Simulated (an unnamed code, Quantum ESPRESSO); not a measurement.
# HoBi (Fm-3m): faulty phonon inputs

Wanted: the program's answer to mistakes in the inputs for HoBi (Fm-3m).

Main program and level: Quantum ESPRESSO 7.5; DFT PBEsol, scalar-relativistic, plane waves, PseudoDojo norm-conserving, 4f in core pseudopotentials.

## 1. The structure

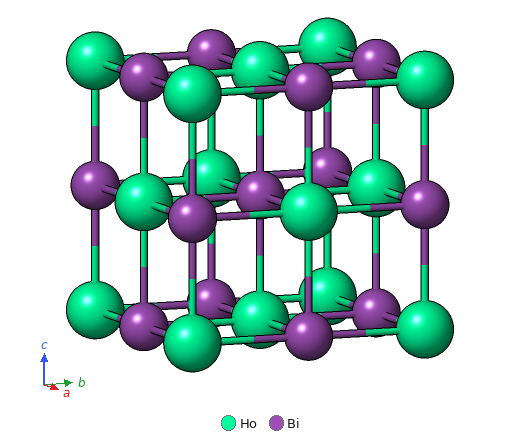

Start, viewed slightly off an axis; holmium green, bismuth purple. This picture shows the conventional cell, with its axes. Some periodic images of atoms are drawn too.

## 2. Ground state

Perturbation theory inherits every error of the wavefunctions, so the threshold is set near the limit of the arithmetic. Occupations are smeared.

Input file scf.in:

```
&control
   calculation = 'scf'
   prefix = 'x'
   outdir = './tmp'
   pseudo_dir = './pseudo'
   tprnfor = .true.
   tstress = .true.
/
&system
   ibrav = 2
   celldm(1) = 11.69421046
   nat = 2
   ntyp = 2
   ecutwfc = 58.0
   input_dft = 'pbesol'
   occupations = 'smearing'
   smearing = 'mv'
   degauss = 0.02
/
&electrons
   conv_thr = 1.0d-12
   mixing_beta = 0.7
   electron_maxstep = 100
/
ATOMIC_SPECIES
 Ho    164.9303  Ho.upf
 Bi    208.9804  Bi.upf
ATOMIC_POSITIONS crystal
 Ho     0.000000000   0.000000000   0.000000000
 Bi     0.500000000   0.500000000   0.500000000
K_POINTS automatic
 8 8 8 0 0 0
```

Started as:

```bash
> OMP_NUM_THREADS=1 mpirun -n 4 pw.x -nk 4 -in scf.in > scf.out
```

The program printed:

```text
[banners, grids, parts of the stress and lines that vanish by symmetry left out]
Program PWSCF v.7.5
     IMPORTANT: XC functional enforced from input :
     Exchange-correlation= PBESOL
                           (   1   4  10   8   0   0   0)
[...]
kinetic-energy cutoff     =      58.0000  Ry
     charge density cutoff     =     232.0000  Ry
     scf convergence threshold =      1.0E-12
[...]
Exchange-correlation= PBESOL
                           (   1   4  10   8   0   0   0)
[...]
48 Sym. Ops., with inversion, found
[...]
number of k points=    29  Marzari-Vanderbilt smearing, width (Ry)=  0.0200
[...]
End of self-consistent calculation
[...]
the Fermi energy is    11.4242 ev
!    total energy              =    -252.08908360 Ry
[...]
convergence has been achieved in  10 iterations
[...]
atom    1 type  1   force =     0.00000000    0.00000000    0.00000000
     atom    2 type  2   force =     0.00000000    0.00000000    0.00000000
     Total force =     0.000000     Total SCF correction =     0.000000
[...]
total   stress  (Ry/bohr**3)                   (kbar)     P=       -0.90
[...]
XML data file, charge density, pseudopotentials, collected wavefunctions

   JOB DONE.
```

Elapsed: 9.8 s, on 4 MPI ranks of Arm Neoverse V2, shared host.

Numbers from this step:

| Item | Value |
| --- | --- |
| volume per atom | 29.62 Å³ |
| pressure | -0.09000 GPa |
| gap on the k-mesh | 0 eV |

The cell stands at -0.090 GPa, close enough for phonons.

## 3. Linear response at Γ

At q = 0 one unit cell holds all displacements; symmetry groups them into irreducible representations that are solved one by one. With smeared occupations no response to a homogeneous field can be asked.

Input file ph.in:

```
phonons
&inputph
   prefix = 'x'
   outdir = './tmp'
   fildyn = 'g.dyn'
   tr2_ph = 1.0d-18
   alpha_mix(1) = 0.4
   nmix_ph = 8
/
0.000000000 0.000000000 0.000000000
```

Started as:

```bash
> OMP_NUM_THREADS=1 mpirun -n 4 ph.x -nk 4 -in ph.in > ph.out
```

The program printed:

```text
[banners, grids, parts of the stress and lines that vanish by symmetry left out]
[banner, memory and clock lines left out]
Program PHONON v.7.5

     ./tmp/x.save/

     IMPORTANT: XC functional enforced from input :
     Exchange-correlation= PBESOL
                           (   1   4  10   8   0   0   0)
     Any further DFT definition will be discarded
     Please, verify this is what you really want

     G-vector sticks info

     Reading collected, re-writing distributed wavefunctions in ./tmp/

     Number and degeneracy of irreps per q-point
       N         xq(1)         xq(2)         xq(3)   N irreps
       1   0.000000000   0.000000000   0.000000000       2
        3   3

     Calculation of q =    0.0000000   0.0000000   0.0000000

     phonons

     bravais-lattice index     =            2
     lattice parameter (alat)  =      11.6942  a.u.
     unit-cell volume          =     399.8091 (a.u.)^3
     number of atoms/cell      =            2
     number of atomic types    =            2
     kinetic-energy cut-off    =      58.0000  Ry
     charge density cut-off    =     232.0000  Ry
     convergence threshold     =      1.0E-18
     beta                      =       0.4000
     number of iterations used =            8
     Exchange-correlation= PBESOL
                           (   1   4  10   8   0   0   0)

     celldm(1)=   11.69421  celldm(2)=    0.00000  celldm(3)=    0.00000
     celldm(4)=    0.00000  celldm(5)=    0.00000  celldm(6)=    0.00000

     crystal axes: (cart. coord. in units of alat)
               a(1) = ( -0.5000  0.0000  0.5000 )
               a(2) = (  0.0000  0.5000  0.5000 )
               a(3) = ( -0.5000  0.5000  0.0000 )

     reciprocal axes: (cart. coord. in units 2 pi/alat)
               b(1) = ( -1.0000 -1.0000  1.0000 )
               b(2) = (  1.0000  1.0000  1.0000 )
               b(3) = ( -1.0000  1.0000 -1.0000 )

     Atoms inside the unit cell:

     Cartesian axes

     site n.  atom      mass           positions (alat units)
        1  Ho    164.9303   tau(    1) = (    0.00000    0.00000    0.00000  )
        2  Bi    208.9804   tau(    2) = (   -0.50000    0.50000    0.50000  )

     Computing dynamical matrix for
                    q = (   0.0000000   0.0000000   0.0000000 )

     49 Sym.Ops. (with q -> -q+G )

     G cutoff =  803.6558  (  23829 G-vectors)     FFT grid: ( 45, 45, 45)

     number of k points=    29  Marzari-Vanderbilt smearing, width (Ry)=  0.0200
                       cart. coord. in units 2pi/alat
        k(    1) = (   0.0000000   0.0000000   0.0000000), wk =   0.0039062
        k(    2) = (  -0.1250000   0.1250000  -0.1250000), wk =   0.0312500
        k(    3) = (  -0.2500000   0.2500000  -0.2500000), wk =   0.0312500
        [... further k-points left out ...]

     PseudoPot. # 1 for Ho read from file:
     ./pseudo/Ho.upf
     Pseudo is Norm-conserving + core correction, Zval = 11.0
     Using radial grid of 1866 points,  7 beta functions with:
                l(1) =   0
                l(2) =   0
                l(3) =   1
                l(4) =   1
                l(5) =   2
                l(6) =   2
                l(7) =   3

     PseudoPot. # 2 for Bi read from file:
     ./pseudo/Bi.upf
     Pseudo is Norm-conserving + core correction, Zval = 15.0
     Using radial grid of 1472 points,  6 beta functions with:
                l(1) =   0
                l(2) =   0
                l(3) =   1
                l(4) =   1
                l(5) =   2
                l(6) =   2

     Mode symmetry, O_h (m-3m)  point group:

     Atomic displacements:
     There are    2 irreducible representations

     Representation     1      3 modes -  To be done

     Representation     2      3 modes -  To be done

     Alpha used in Ewald sum =   2.2000

     Representation #   1 modes #   1   2   3

     Self-consistent Calculation
      thresh= 1.000E-02 alpha_mix =  0.400 |ddv_scf|^2 =  1.970E-06
      thresh= 1.404E-04 alpha_mix =  0.400 |ddv_scf|^2 =  2.203E-08
      thresh= 1.484E-05 alpha_mix =  0.400 |ddv_scf|^2 =  1.339E-09
      thresh= 3.659E-06 alpha_mix =  0.400 |ddv_scf|^2 =  6.836E-11
      thresh= 8.268E-07 alpha_mix =  0.400 |ddv_scf|^2 =  3.488E-12
      thresh= 1.868E-07 alpha_mix =  0.400 |ddv_scf|^2 =  5.948E-14
      thresh= 2.439E-08 alpha_mix =  0.400 |ddv_scf|^2 =  1.120E-14
      thresh= 1.058E-08 alpha_mix =  0.400 |ddv_scf|^2 =  7.933E-17
      thresh= 8.907E-10 alpha_mix =  0.400 |ddv_scf|^2 =  1.255E-18
      thresh= 1.120E-10 alpha_mix =  0.400 |ddv_scf|^2 =  1.744E-19

     End of self-consistent calculation

     Convergence has been achieved

     Representation #   2 modes #   4   5   6

     Self-consistent Calculation
      thresh= 1.000E-02 alpha_mix =  0.400 |ddv_scf|^2 =  5.344E-07
      thresh= 7.310E-05 alpha_mix =  0.400 |ddv_scf|^2 =  2.878E-08
      thresh= 1.696E-05 alpha_mix =  0.400 |ddv_scf|^2 =  6.995E-10
      thresh= 2.645E-06 alpha_mix =  0.400 |ddv_scf|^2 =  7.136E-11
      thresh= 8.447E-07 alpha_mix =  0.400 |ddv_scf|^2 =  1.187E-12
      thresh= 1.090E-07 alpha_mix =  0.400 |ddv_scf|^2 =  2.183E-14
      thresh= 1.477E-08 alpha_mix =  0.400 |ddv_scf|^2 =  2.518E-15
      thresh= 5.018E-09 alpha_mix =  0.400 |ddv_scf|^2 =  3.074E-17
      thresh= 5.544E-10 alpha_mix =  0.400 |ddv_scf|^2 =  5.089E-19

     End of self-consistent calculation

     Convergence has been achieved

     Number of q in the star =    1
     List of q in the star:
          1   0.000000000   0.000000000   0.000000000

     Diagonalizing the dynamical matrix

     q = (    0.000000000   0.000000000   0.000000000 )

 **************************************************************************
     freq (    1) =      -0.054173 [THz] =      -1.807031 [cm-1]
     freq (    2) =      -0.054173 [THz] =      -1.807031 [cm-1]
     freq (    3) =      -0.054173 [THz] =      -1.807031 [cm-1]
     freq (    4) =       3.735471 [THz] =     124.601911 [cm-1]
     freq (    5) =       3.735471 [THz] =     124.601911 [cm-1]
     freq (    6) =       3.735471 [THz] =     124.601911 [cm-1]
 **************************************************************************

     Mode symmetry, O_h (m-3m)  point group:

     freq (   1-   3) =         -1.8  [cm-1]   --> T_1u G_15  G_4- I
     freq (   4-   6) =        124.6  [cm-1]   --> T_1u G_15  G_4- I
```

The job ended after 2.2 min (4 MPI ranks; 8.9 min of CPU time).

Numbers from this step:

- largest acoustic frequency at the zone centre before the sum rule: -1.81 cm⁻¹
- highest optical zone-centre mode (no LO-TO term): 124.6 cm⁻¹
- lowest optical zone-centre mode: 124.6 cm⁻¹

The acoustic modes at Γ come out as far as 1.8 cm⁻¹ from zero, where they should vanish, a small numerical error.

## 4. Ground state: a smearing far too narrow for the mesh

A fault is put into the input on purpose.

Edit scf.in of step 2 so:

```diff
@@ -17,8 +17,8 @@
    smearing = 'mv'
-   degauss = 0.02
+   degauss = 5.0d-04
 /
 &electrons
-   conv_thr = 1.0d-12
+   conv_thr = 1.0d-10
    mixing_beta = 0.7
-   electron_maxstep = 100
+   electron_maxstep = 60
 /
```

Started as:

```bash
> OMP_NUM_THREADS=1 mpirun -n 4 pw.x -nk 4 -in scf.in > scf.out
```

The program printed:

```text
[banners, grids, parts of the stress and lines that vanish by symmetry left out]
[banner, memory and clock lines left out]
Program PWSCF v.7.5

[...]
Exchange-correlation= PBESOL
                           (   1   4  10   8   0   0   0)
[...]
kinetic-energy cutoff     =      58.0000  Ry
     charge density cutoff     =     232.0000  Ry
     scf convergence threshold =      1.0E-10
[...]
Exchange-correlation= PBESOL
                           (   1   4  10   8   0   0   0)
[...]
48 Sym. Ops., with inversion, found
[...]
number of k points=    29  Marzari-Vanderbilt smearing, width (Ry)=  0.0005
[...]
End of self-consistent calculation
[...]
the Fermi energy is    11.4112 ev
!    total energy              =    -252.08889972 Ry
[...]
convergence has been achieved in   9 iterations
[...]
atom    1 type  1   force =     0.00000000    0.00000000    0.00000000
     atom    2 type  2   force =     0.00000000    0.00000000    0.00000000
     Total force =     0.000000     Total SCF correction =     0.000000
[...]
total   stress  (Ry/bohr**3)                   (kbar)     P=       -0.29
[...]
XML data file, charge density, pseudopotentials, collected wavefunctions
```

Elapsed: 9.1 s, on 4 MPI ranks.

The program raised no error, yet the settings are not those of a careful run.

The fault: a smearing far too narrow for the mesh; the pressure is -0.02900 GPa against -0.09000 GPa in the sound run.

With so few points the Fermi surface is sampled by chance; width and mesh have to be chosen together.

## 5. Outcome

| Property | Result |
| --- | --- |
| A smearing far too narrow for the mesh (pw.x) | ran to the end; the pressure is -0.02900 GPa against -0.09000 GPa in the sound run |

**Reading.** It runs on without an error for a smearing far too narrow for the mesh; there the results, not the exit status, have to be read.

[Host names and launcher messages were left out of these logs when they were recorded.]

[Logs are printed without paths, hosts, clocks, repeated set-up lines and the standing remarks that a program may print on its own settings, such as how far it seeks lower states.]

[Hosts, paths, dates, database ids (printed as entryN), source tags and the programs' standing remarks are cut or masked in the printed files.]
